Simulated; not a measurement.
Consider YSe (Fm-3m), space group Fm-3m.

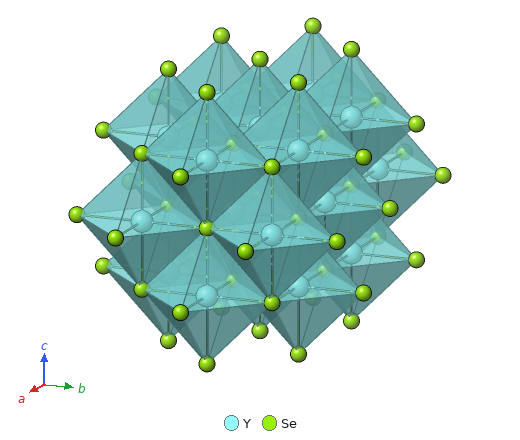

The structure (yttrium light teal, selenium green). 2×1×1 conventional cells are drawn. Some periodic images of atoms are drawn too.

```xyz
2
Lattice="0.0000 2.8445 2.8445 2.8445 0.0000 2.8445 2.8445 2.8445 0.0000" Properties=species:S:1:pos:R:3 pbc="T T T"
Y     2.8445    2.8445    2.8445
Se    0.0000    0.0000    0.0000
```

Level of theory: DFT PBEsol, scalar-relativistic, plane waves, PAW; PAW set soft_1. Run with cutoff 420 eV, 12×12×12 k-mesh, Methfessel-Paxton occupations, smearing width 0.2 eV, PAW set soft 1. With no gap, or one that is small against the smearing, the frequencies hang on the k mesh and the smearing, most of all near Kohn anomalies. The phonon runs are without spin polarisation, although the cell has an odd electron count. The PAW files were made for PBE and serve the other functionals too.

Patterns of degenerate modes are one choice out of their space.

**Question.** What does the calculation give for the vibrational modes at Γ?

2 atoms give 6 modes, of which three are translations at zero and 3 are optical. In the optical mode the centre of mass rests, so Se takes the share M(Y)/(M(Se) + M(Y)) = 53 % of the kinetic energy. The highest mode in this list at Γ, 213.2 cm⁻¹, has its largest share on Se (53 % of the kinetic energy).

The modes at Γ (shares of kinetic energy by element, %):

```csv
mode,frequency (cm⁻¹),symmetry,Y %,Se %
1,0.0,acoustic,53,47
2,0.0,acoustic,53,47
3,0.0,acoustic,53,47
4,213.2,T1u,47,53
5,213.2,T1u,47,53
6,213.2,T1u,47,53
```

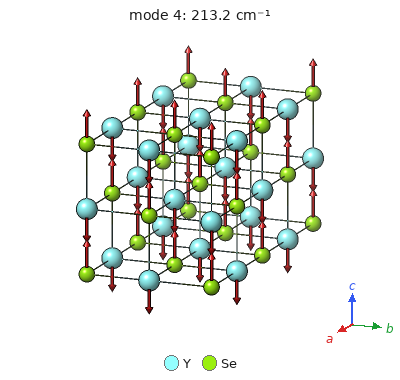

Displacement patterns of mode 4 at Γ; arrows are exaggerated. 2×1×1 conventional cells are drawn.

The run (DFPT phonons, PBEsol, YSe, 2 atoms, k-mesh 12×12×12, cutoff 420 eV) took 11 s on 4 threads of Intel Xeon 6975P-C (Granite Rapids), shared host.

[Logs are printed without paths, hosts, clocks, repeated set-up lines and the standing remarks that a program may print on its own settings, such as how far it seeks lower states.]

[Hosts, paths, dates, database ids (printed as entryN), source tags and the programs' standing remarks are cut or masked in the printed files.]
